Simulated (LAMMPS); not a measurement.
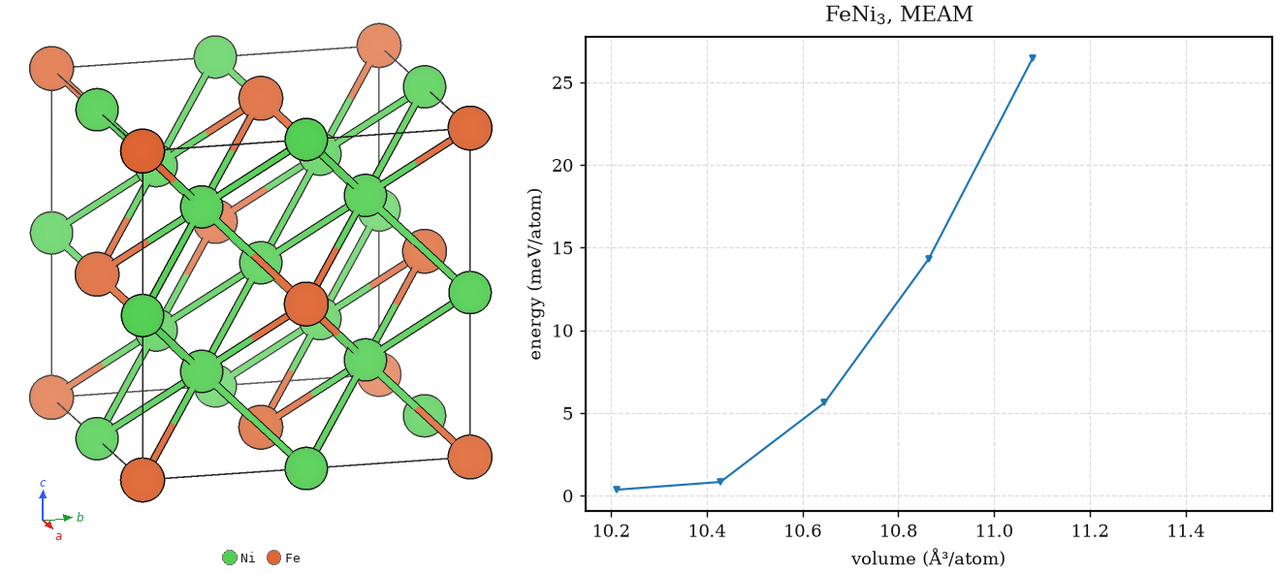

The figure shows the energy against volume for FeNi₃, space group Fm-3m (No. 225). The conventional cell is drawn beside the plot.

Structure:
```cif
data_structure
_symmetry_space_group_name_H-M 'P 1'
_symmetry_Int_Tables_number 1
_cell_length_a 3.9462
_cell_length_b 3.9462
_cell_length_c 3.9462
_cell_angle_alpha 60.000
_cell_angle_beta 60.000
_cell_angle_gamma 60.000
_cell_volume 43.45
loop_
_atom_site_label
_atom_site_type_symbol
_atom_site_fract_x
_atom_site_fract_y
_atom_site_fract_z
_atom_site_occupancy
Ni1 Ni 0.50000 0.50000 0.50000 1
Ni2 Ni 0.25000 0.25000 0.25000 1
Ni3 Ni 0.75000 0.75000 0.75000 1
Fe1 Fe 0.00000 0.00000 0.00000 1
```

Computed with LAMMPS 22 Jul 2025 update 4: interatomic potential or force field; energies at scaled volumes of the given cell, shape and fractions fixed unless a setting frees them, counted from the fit's minimum, third-order Birch-Murnaghan fit.

- method: MEAM
- potentials: library.meam

The points at volume 11.30 Å³/atom and 11.51 Å³/atom are left out of the plot. What values does the calculation give there?

```
volume (Å³/atom)  energy (meV/atom)
           11.30              41.73
           11.51              59.79
```

Note: cross terms by mixing rule.

Run time: the LAMMPS run behind this needed 0.13 s on one thread of Arm Neoverse N1. The command was `lmp -in in.lammps -log none -nocite`. The host was shared with other jobs.
